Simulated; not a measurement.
**Run report: Mo8Se17 (charge −1), single-point calculation (part 1 of 2)**

- system: Mo8Se17 (defect cell, 25 atoms in the cell, total charge −1)
- method: DFT, PBE, dispersion d3bj, plane waves, PAW, spin-polarised

The structure derives from a Materials Project entry.

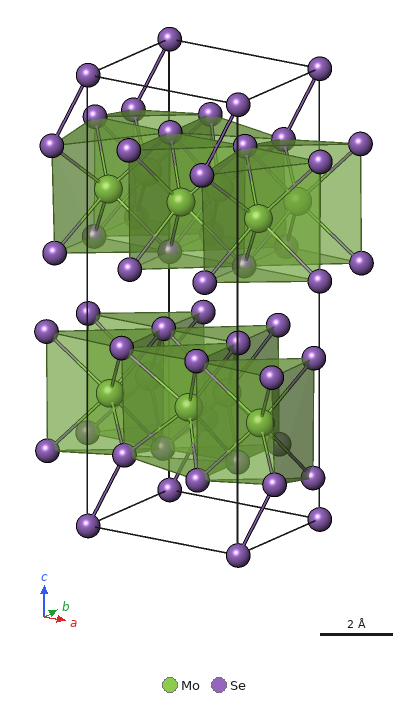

The structure as given in the input (polyhedral view of the cell of the calculation, seen slightly off an axis; polyhedra are completed across the faces of the cell). An atom can appear more than once, as a periodic image.

Input
```yaml
crystal:
  lattice:
    - [3.2766234946, -5.6752783697, 0.0]
    - [-6.553246989, -1.0e-10, 0.0]
    - [0.0, 0.0, -12.7397442407]
  atoms:
    - { symbol: Mo, position: [0.4896701854, 0.2457186242, 0.7302624401] }
    - { symbol: Mo, position: [0.9975423497, 0.2617147978, 0.725518449] }
    - { symbol: Mo, position: [0.474943297, 0.7406012915, 0.7221208634] }
    - { symbol: Mo, position: [0.9991208525, 0.7408449409, 0.7255292925] }
    - { symbol: Mo, position: [0.0068438884, 0.2662607268, 0.2725977388] }
    - { symbol: Mo, position: [0.5311313261, 0.2665842757, 0.2760083134] }
    - { symbol: Mo, position: [0.0084293155, 0.7454879915, 0.2726171323] }
    - { symbol: Mo, position: [0.5164074933, 0.761474215, 0.2678667038] }
    - { symbol: Se, position: [0.3258342578, 0.4094442427, 0.5962270565] }
    - { symbol: Se, position: [0.820509121, 0.4125981943, 0.5966553999] }
    - { symbol: Se, position: [0.3256768295, 0.9203913824, 0.5956099155] }
    - { symbol: Se, position: [0.8274028018, 0.9156313203, 0.5999497147] }
    - { symbol: Se, position: [0.1930984889, 0.0989344968, 0.1606012914], spin: 0.143 }
    - { symbol: Se, position: [0.6814291044, 0.0967988499, 0.1373955606], spin: 0.143 }
    - { symbol: Se, position: [0.1808666899, 0.5923868867, 0.1355720457] }
    - { symbol: Se, position: [0.6814607751, 0.5888022726, 0.1380866004], spin: 0.143 }
    - { symbol: Se, position: [0.3245538472, 0.4183562478, 0.8600433063], spin: 0.143 }
    - { symbol: Se, position: [0.8251442736, 0.4148021926, 0.8625740176] }
    - { symbol: Se, position: [0.3245877982, 0.9103588558, 0.8607291404], spin: 0.143 }
    - { symbol: Se, position: [0.812961795, 0.9082649265, 0.8375384678], spin: 0.143 }
    - { symbol: Se, position: [0.1786518315, 0.0915795581, 0.3981869897] }
    - { symbol: Se, position: [0.6803428049, 0.0867642706, 0.4025294328] }
    - { symbol: Se, position: [0.1855004141, 0.594552923, 0.401461757] }
    - { symbol: Se, position: [0.6801738109, 0.5977220557, 0.4019086085] }
    - { symbol: Se, position: [0.0030250603, 0.0035484905, -0.0009395002], spin: 0.143 }
  host:
    lattice:
      - [3.2766234945, 0.0, 0.0]
      - [-1.6383117473, 2.8376391849, 0.0]
      - [0.0, 0.0, 12.7397442407]
    atoms:
      - { symbol: Mo, position: [0.6666666667, 0.3333333333, 0.2500307225] }
      - { symbol: Mo, position: [0.3333333333, 0.6666666667, 0.7499692775] }
      - { symbol: Se, position: [0.3333333333, 0.6666666667, 0.3814335711] }
      - { symbol: Se, position: [0.6666666667, 0.3333333333, 0.8813700165] }
      - { symbol: Se, position: [0.3333333333, 0.6666666667, 0.1186299835] }
      - { symbol: Se, position: [0.6666666667, 0.3333333333, 0.6185664289] }
total_charge: -1
basis:
  ecutwfc: "200 eV"
  xc_grid: 2
kpoints:
  mp_grid: { grid: [3, 3, 2], shift: [0.0, 0.0, 0.5] }
hamiltonian:
  xc: pbe
  dispersion: d3bj
scf:
  occupations: { method: gaussian, width: 0.01 }
  n_extra_bands: 8
output:
  forces: true
  eigenvalues: true
magnetization:
  spin_polarized: true
```

Machine: 4 threads of Oxide Virtual Turin-like (Zen 5), 32 GiB of memory available, shared host.

Launch command:
```bash
dft run input.yaml --threads 4 --pin off --max-ram 10240MiB --backend cpu --events-out ev --progress --plain --runs-dir out
```

Output
```
Warning: basis.ecutwfc = 200 eV is below the records' recommended 420 eV, and the density's cutoff is lower with it unless basis.ecutrho_ratio is high enough to keep the records' density cutoff: compare with a run at a higher cutoff
Warning: the band count 201 (scf.n_extra_bands) hosts the net moment |M| = 1.0010 μB (N_el = 385) but caps the reachable moment at 2·n_bands − N_el = 17.0000 μB, below the 232 bands that the automatic rule leaves for it — a moment growing past the seed, or the majority channel's smearing tail, pins there with fewer empty majority states than that count leaves; raise or omit scf.n_extra_bands unless the cap is intended
scf.n_extra_bands = 8 over 193 filled bands (N_el = 385.0): the run solves 201 bands
Engine: dft, x86_64-unknown-linux-gnu
Pseudopotentials: kind: paw
Pseudopotential: Mo, paw, valence charge 14, recommended cutoff 420 eV (normal), Mo.paw
Pseudopotential: Se, paw, valence charge 16, recommended cutoff 420 eV (normal), Se.paw
Functional definition: PBE
  parameter kappa = 0.804
  parameter beta = 0.06672455060314922
  exchange = pbe_x(kappa = kappa, mu = beta*pi^2/3)
  correlation = pbe_c(beta = beta)
Crystal: 25 atoms, lattice volume = 473.810 Å³
Basis set: ecut = 200 eV, 3023 PW (Γ), exchange–correlation on 64×64×120 points (8 copies of the dense FFT grid, shifted against one another)
Bands: 201, of which v1, the nominal top of the filled ones, is band 193 counted from 1 (192 counted from 0)
Symmetry: 1 space group operations
Space group: P1 (ITA 1), of the structure as read, at distance tolerance 7.8e-5 Å
Magnetic group: BNS 1.1 (UNI 1), of the structure as read, at distance tolerance 7.8e-5 Å
k-points: 9 of 18 (time reversal used)
Non-local potential: Mo, projectors of the file, l = 0: 3, l = 1: 2, l = 2: 2, l = 3: 1
Non-local potential: Se, projectors of the file, l = 0: 2, l = 1: 2, l = 2: 3, l = 3: 1
PAW form: soft (Blöchl's): semilocal exchange-correlation on the pseudo side does not see the compensation charge
PAW one-centre angular grid: Mo, 590 points (default); XC on 64 Gauss nodes
PAW one-centre angular grid: Se, 590 points (default); XC on 64 Gauss nodes
Initial density: superposition of atomic densities (chi_scale 0.1, normalization cell)
Starting moments: Σ|m| = 1.001 μB on 7 of 25 sites
Initial wavefunctions: pseudopotential atomic-orbital guess
Functional: x = pbe(κ = 0.804, μ = 0.2195149727645171), c = pbe(β = 0.06672455060314922)
SCF iter   1: F=—  HF=-132565.401459 eV  |F-HF|=—  |Δ(HF+E_count)|=         —  Δρ=4.38e-2 (↑4.33e-2 ↓4.38e-2)  dr2=4.68e1  dr2_m=1.81e-2  M=0.079 μB ∫|m|=0.140 μB  β_m=0.30  ethr=3.10e-3  ⟨swp⟩=5.4  Hψ=12514  notcnv=0
Mixer restart at iter 1: flushing history
preconditioner: auto → Resta (q_TF=auto, 2.636 Å⁻¹)  ε∞=8.3  [insulator: Δε(μ)=0.012 eV  Ē_g=7.747 eV  σ=0.010 eV  W_gap=0.59  n_scr=136 (ndim 8)  ℏωp=21.0 eV  f_vac=0.038  D(μ)=12.19/eV (n_scr^D=80)  ε∞_Penn≈8.3]
spin=Collinear: Resta preconditioning applied to the charge; magnetization (m = ρ↑ − ρ↓) channel mixes plain (no charge-response kernel on spin).
SCF iter   2: F=—  HF=-132558.173399 eV  |F-HF|=—  |Δ(HF+E_count)|=    7.23e0  Δρ=2.48e-2 (↑2.44e-2 ↓2.48e-2)  dr2=1.28e1  dr2_m=9.19e-3  M=0.045 μB ∫|m|=0.110 μB  β_m=0.50  ethr=3.10e-3  ⟨swp⟩=2.0  Hψ=6485  notcnv=0  defer=61
preconditioner: auto → Kerker (q_TF=auto, 2.636 Å⁻¹)  [metal: Δε(μ)=0.007 eV  Ē_g=7.377 eV  σ=0.010 eV  W_gap=0.40  n_scr=136 (ndim 8)  ℏωp=21.0 eV  f_vac=0.040  D(μ)=10.92/eV (n_scr^D=68)]
spin=Collinear: Kerker preconditioning applied to the charge; magnetization (m = ρ↑ − ρ↓) channel mixes plain (no charge-response kernel on spin).
SCF iter   3: F=—  HF=-132554.733059 eV  |F-HF|=—  |Δ(HF+E_count)|=    3.44e0  Δρ=6.26e-3 (↑6.21e-3 ↓6.26e-3)  dr2=3.26e0  dr2_m=9.10e-4  M=0.023 μB ∫|m|=0.056 μB  β_m=0.75  ethr=3.10e-3  ⟨swp⟩=3.2  Hψ=7247  notcnv=0  defer=61
SCF iter   4: F=—  HF=-132554.287872 eV  |F-HF|=—  |Δ(HF+E_count)|=   4.45e-1  Δρ=4.59e-3 (↑4.56e-3 ↓4.59e-3)  dr2=7.88e-1  dr2_m=4.37e-5  M=0.006 μB ∫|m|=0.015 μB  β_m=0.79  ethr=8.46e-4  ⟨swp⟩=2.3  Hψ=4921  notcnv=0  defer=51
SCF iter   5: F=—  HF=-132554.210017 eV  |F-HF|=—  |Δ(HF+E_count)|=   7.79e-2  Δρ=1.76e-3 (↑1.76e-3 ↓1.74e-3)  dr2=2.30e-1  dr2_m=9.78e-6  M=0.003 μB ∫|m|=0.008 μB  β_m=0.88  ethr=2.05e-4  ⟨swp⟩=3.3  Hψ=4871  notcnv=0  defer=51
SCF iter   6: F=—  HF=-132554.186793 eV  |F-HF|=—  |Δ(HF+E_count)|=   2.32e-2  Δρ=1.72e-3 (↑1.72e-3 ↓1.71e-3)  dr2=1.91e-1  dr2_m=3.08e-6  M=0.001 μB ∫|m|=0.004 μB  β_m=0.73  ethr=5.97e-5  ⟨swp⟩=3.8  Hψ=5973  notcnv=0  defer=50
SCF iter   7: F=—  HF=-132554.173381 eV  |F-HF|=—  |Δ(HF+E_count)|=   1.34e-2  Δρ=4.27e-4 (↑4.26e-4 ↓4.27e-4)  dr2=1.08e-2  dr2_m=1.34e-6  M=-0.001 μB ∫|m|=0.003 μB  β_m=0.87  ethr=4.97e-5  ⟨swp⟩=3.0  Hψ=4735  notcnv=0  defer=50
SCF iter   8: F=—  HF=-132554.175585 eV  |F-HF|=—  |Δ(HF+E_count)|=   2.20e-3  Δρ=3.27e-4 (↑3.25e-4 ↓3.27e-4)  dr2=6.49e-3  dr2_m=7.70e-8  M=-0.000 μB ∫|m|=0.001 μB  β_m=0.80  ethr=2.81e-6  ⟨swp⟩=2.4  Hψ=5112  notcnv=0  defer=50
SCF iter   9: F=—  HF=-132554.175649 eV  |F-HF|=—  |Δ(HF+E_count)|=   6.45e-5  Δρ=1.69e-4 (↑1.69e-4 ↓1.68e-4)  dr2=2.53e-3  dr2_m=7.09e-8  M=-0.000 μB ∫|m|=0.001 μB  β_m=0.87  ethr=1.69e-6  ⟨swp⟩=2.7  Hψ=4655  notcnv=0  defer=50
SCF iter  10: F=—  HF=-132554.175798 eV  |F-HF|=—  |Δ(HF+E_count)|=   1.49e-4  Δρ=5.75e-5 (↑5.75e-5 ↓5.75e-5)  dr2=4.95e-4  dr2_m=1.08e-8  M=0.000 μB ∫|m|=0.000 μB  β_m=0.93  ethr=6.57e-7  ⟨swp⟩=2.0  Hψ=4594  notcnv=0  defer=50
SCF iter  11: F=—  HF=-132554.175809 eV  |F-HF|=—  |Δ(HF+E_count)|=   1.08e-5  Δρ=2.67e-5 (↑2.65e-5 ↓2.67e-5)  dr2=1.71e-4  dr2_m=1.39e-9  M=-0.000 μB ∫|m|=0.000 μB  β_m=0.87  ethr=1.29e-7  ⟨swp⟩=2.0  Hψ=4810  notcnv=0  defer=50
SCF iter  12: F=—  HF=-132554.175795 eV  |F-HF|=—  |Δ(HF+E_count)|=   1.40e-5  Δρ=1.69e-5 (↑1.68e-5 ↓1.69e-5)  dr2=3.09e-5  dr2_m=2.65e-9  M=-0.000 μB ∫|m|=0.000 μB  β_m=0.93  ethr=4.44e-8  ⟨swp⟩=2.0  Hψ=4472  notcnv=0  defer=50
SCF iter  13: F=—  HF=-132554.175858 eV  |F-HF|=—  |Δ(HF+E_count)|=   6.27e-5  Δρ=1.39e-5 (↑1.39e-5 ↓1.39e-5)  dr2=1.25e-5  dr2_m=3.86e-10  M=-0.000 μB ∫|m|=0.000 μB  β_m=0.89  ethr=8.03e-9  ⟨swp⟩=2.0  Hψ=4660  notcnv=0  defer=50
SCF iter  14: F=—  HF=-132554.175858 eV  |F-HF|=—  |Δ(HF+E_count)|=   2.68e-7  Δρ=6.45e-6 (↑6.45e-6 ↓6.43e-6)  dr2=2.65e-6  dr2_m=1.22e-10  M=-0.000 μB ∫|m|=0.000 μB  β_m=0.87  ethr=3.26e-9  ⟨swp⟩=2.0  Hψ=4655  notcnv=0  defer=50
SCF iter  15: F=—  HF=-132554.175858 eV  |F-HF|=—  |Δ(HF+E_count)|=   9.63e-8  Δρ=2.91e-6 (↑2.90e-6 ↓2.91e-6)  dr2=4.04e-7  dr2_m=1.26e-11  M=-0.000 μB ∫|m|=0.000 μB  β_m=0.81  ethr=6.89e-10  ⟨swp⟩=2.0  Hψ=4632  notcnv=0  defer=50
SCF iter  16: F=—  HF=-132554.175858 eV  |F-HF|=—  |Δ(HF+E_count)|=   4.57e-9  Δρ=1.79e-6 (↑1.79e-6 ↓1.79e-6)  dr2=1.55e-7  dr2_m=3.57e-12  M=-0.000 μB ∫|m|=0.000 μB  β_m=0.74  ethr=1.05e-10  ⟨swp⟩=2.1  Hψ=4659  notcnv=0  defer=50
SCF iter  17: F=-132554.175858 eV  HF=-132554.175858 eV  |F-HF|=2.06e-8  |Δ(HF+E_count)|=  1.16e-10  Δρ=7.18e-7 (↑7.18e-7 ↓7.15e-7)  dr2=3.12e-8  dr2_m=5.67e-13  M=-0.000 μB ∫|m|=0.000 μB  ethr=2.60e-11  ⟨swp⟩=8.7  Hψ=10026  notcnv=0
SCF 1 converged in 17 iterations: F = -132554.175858 eV  dr2 = 3.12e-8
  greatest PAW one-centre occupation: 1.030 electrons in one spin orbital (limit 2), on the Mo atom at site 5 (counted from 0), in its partial waves of l = 1
```

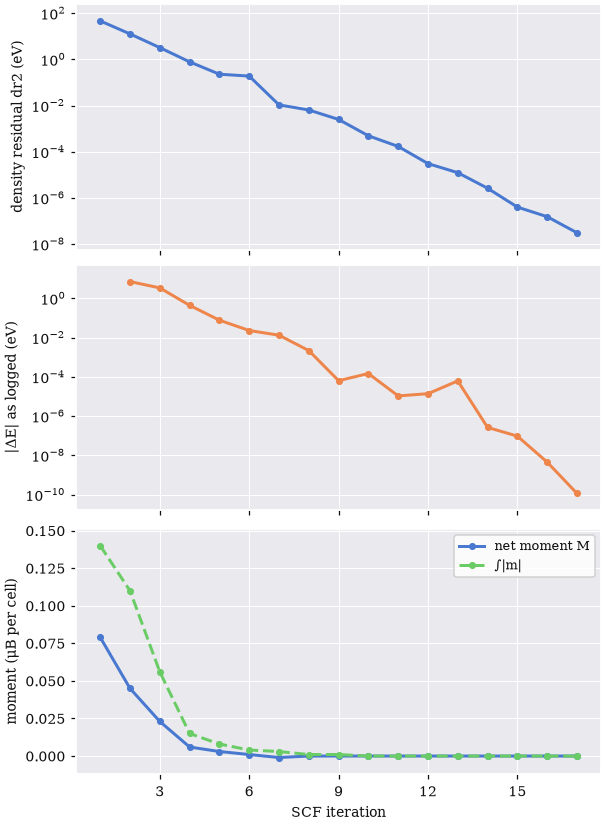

Convergence of the self-consistent field: density residual dr2, size of the energy change and magnetic moment against the SCF iteration. The residual falls at every step. The net moment stays at 0.0 μB per cell, and ∫|m| falls to zero.

```
WARN: the starting moments were not kept: the SCF closed with an absolute magnetisation of 5.1e-6 μB, where they sum to 1.001 μB in size (7 sites). That is at most 0.1 of that sum. Measured as dr2_m measures the in/out step, that magnetisation stands 5.7e-13 eV from none, at or under the dr2_threshold of 1.0e-7 eV: it is no larger than a step whose dr2_m would equal this threshold. The system may hold no moment; this SCF shows only that its start led to no more than that. To try another start: raise the starting moments (crystal.atoms[].spin, magnetization.per_species, magnetization.initial_magnetization, or on a non-collinear deck that types none of these the spinor_matrix: blocks that start its atoms; where the total moment is fixed, keep their sum and leave initial_magnetization as it is; typed ones take the place of any that the run laid by itself, positive ones on a crystal's lanthanoids without a Hubbard term where scf.initial_density.shell_occupations: [] is typed) or, if the notice of its spin-set hold's release reads "site moments contracting" or "site moments show no strong build", lengthen the hold (scf.mixing.spin_hold: { on: { confirm: 4 } }). Each may lead to a state that holds a moment. A second SCF, from the converged charge density, with the starting moments and any scf.initial_density.shell_occupations laid on it anew, would have followed, and was not run: the deck does not ask for one (magnetization.retry_lost_moments is false, the default). To let it run, set magnetization.retry_lost_moments: true and run the deck again, where that key's refused combinations let it; where memory then withholds it, that run's warning says so.
SCF converged after 17 iterations
Magnetization: -0.0000 μB (192.5000 up, 192.5000 down)
Absolute magnetization: 0.0000 μB (∫|ρ↑−ρ↓|, with the PAW one-centre terms)
Spin contamination: 0.0000 ħ² per cell (⟨S²⟩ above its minimum at these occupations)
Per-site moments (μB) at R_I (Å): [(1.3047738106602772e-8, 1.0396074828468462), (-3.855145035560139e-7, 1.0157073178779557), (-2.3157699336849005e-7, 0.9970381768012732), (-2.2053071442382442e-7, 1.0160144447406647), (-2.2512485167757484e-7, 1.0159855152386366), (-1.8053880591877418e-7, 0.9970311995073025), (-3.7147977287279324e-7, 1.0156933065707483), (-1.989010198066146e-8, 1.0395798493229087), (-9.177571062735034e-8, 1.0201497125441568), (-4.4151299805666666e-8, 1.024284166169918), (-5.5910360785109635e-8, 1.0183943138304516), (-1.3497082522533472e-8, 1.0449540058171527), (1.2241637894474025e-8, 0.9584708352926651), (-6.139648917820814e-8, 1.0418793891835674), (-5.741623267861164e-8, 1.0488849162674945), (-6.303851343528157e-8, 1.042146430116708), (-6.27153138597084e-8, 1.0422032174434743), (-5.8553489698451724e-8, 1.0488317193720855), (-6.437701781453362e-8, 1.0419615621918292), (1.8370380741923415e-8, 0.9583722501154739), (-1.5490114022666223e-8, 1.0449708357094167), (-5.988668550811718e-8, 1.0183894647988385), (-4.405326656142409e-8, 1.0243766366644822), (-9.473491074333887e-8, 1.0201442724540875), (-5.0061520033226576e-8, 0.9583722501154739)]
Free energy (F): -132554.175858 eV
Harris-Foulkes:  -132554.175858 eV  (|F-HF|=2.06e-8)
Internal energy: -132554.175231 eV  (E = F + TS)
E sigma→0 (E₀):  -132554.175545 eV
Entropy (-TS):   -0.000627 eV (-0.025 meV/atom)
Fermi energy:    14.551015 eV
--- Per-component energies (eV) ---
  E_band       = -7046.961498
  E_kinetic    = 5688.781360
  E_local      = -48380.320457  (includes V_loc(G=0)·N_el)
  E_nonlocal   = -8453.951062
  E_hartree    = 23170.828152
  E_xc         = -3294.197516
  E_vxc        = -3571.834625  (∫ρ·V_xc dr)
  E_paw        = -58635.791844  (= ΣΔE_a)
  E_vpaw       = 1329.017382  (= ΣTr[D̂ρ^β])
  E_aug_tail   = -0.318504  (compensation charges beyond the density's cutoff)
  E_ewald      = -42636.687261
  E_disp       = -12.518099  (pairwise vdW)
  E_smearing   = -0.000627  (= −TS)
  E_closure    = 0.000000  (closes the sum)
  E_deformation_potential = -19.514914  (in the stress; not in F)
  Σ components = -132554.175858   (vs F -132554.175858, Δ=0.00e0)
```

Timing: the run behind this (25 atoms in its input) took 29 s of wall time on 4 threads of virtual AMD Turin (Zen 5). The machine was shared, so the time is rough. The program was a development build.
